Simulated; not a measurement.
# Monolayer P in a field along the normal: induced dipole (PBEsol)

A gate puts a field across monolayer P. How large is the induced dipole, and what happens to the gap?

All values are computed: unnamed code, PBEsol, plane waves, no spin–orbit coupling; sawtooth field with a dipole correction, atoms held at their zero-field places, cell area 14.52 Å². The field is the one in the vacuum. Energy changes count from the zero-field run.

```
field (V/Å)  dipole (e·Å)  energy change (meV)  gap on the path (eV)
       0.05         0.018                 -0.5                  0.70
        0.1         0.037                 -1.8                  0.70
        0.2             ?                    ?                     ?
        0.3         0.111                -16.6                  0.69
        0.4         0.147                -29.5                  0.69
```

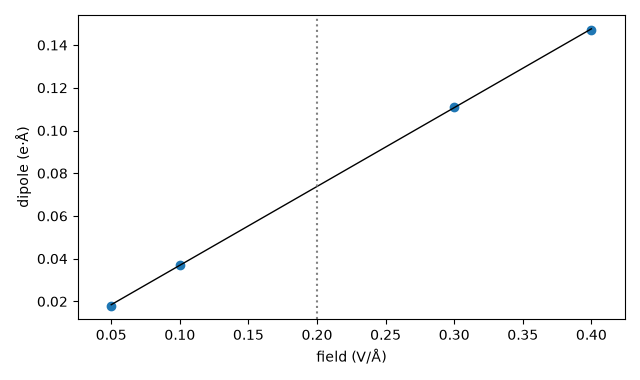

The shown rows (points), the fit (line) and the place of the withheld row (dotted).

**Fit.** A least-squares line through the shown values, as rounded, is dipole = 0.000 + 0.369 × field (V/Å); it misses them by 0.001 e·Å at most. The fit misses the rows by 0.000 e·Å on average, and their plain mean by 0.051 e·Å, so the fit does better. The slope is the electronic polarisability of the cell, α = 0.369 e·Å²/V. It also sets the energy, −αF²/2 for a sheet without a dipole of its own: -29.5 meV at 0.4 V/Å. From the weakest to the strongest field the gap on the path changes by -0.01 eV.

**The withheld row.** The prediction is 0.000 + 0.369 × (0.2) = 0.074 e·Å. The run gave dipole 0.074 e·Å, energy change -7.4 meV, gap on the path 0.69 eV. The miss in dipole is +0.000 e·Å, within the scatter of the fitted rows. The mean of the shown rows would have missed by -0.004 e·Å.

Ions don't move, so the lattice part of the screening is missing; semilocal functionals overestimate polarisabilities somewhat.

Measured cost of this study's runs, whether or not they are used above (P, 4 atoms, cutoff 420 eV), all on 4 threads of Arm Neoverse V2, shared host:

| run | level | k-mesh | runs | wall time |
| --- | --- | --- | --- | --- |
| relaxation of atoms | PBEsol+D3(BJ) | 6×6×1 | 1 | 2.7 s |
| SCF, states at listed k-points and DOS | PBEsol | 6×8×1 | 1 | 3.8 s |
| SCF and bands | PBEsol | 6×8×1 | 5 | 6 to 6.3 s each |

[Logs are printed without paths, hosts, clocks, repeated set-up lines and the standing remarks that a program may print on its own settings, such as how far it seeks lower states.]
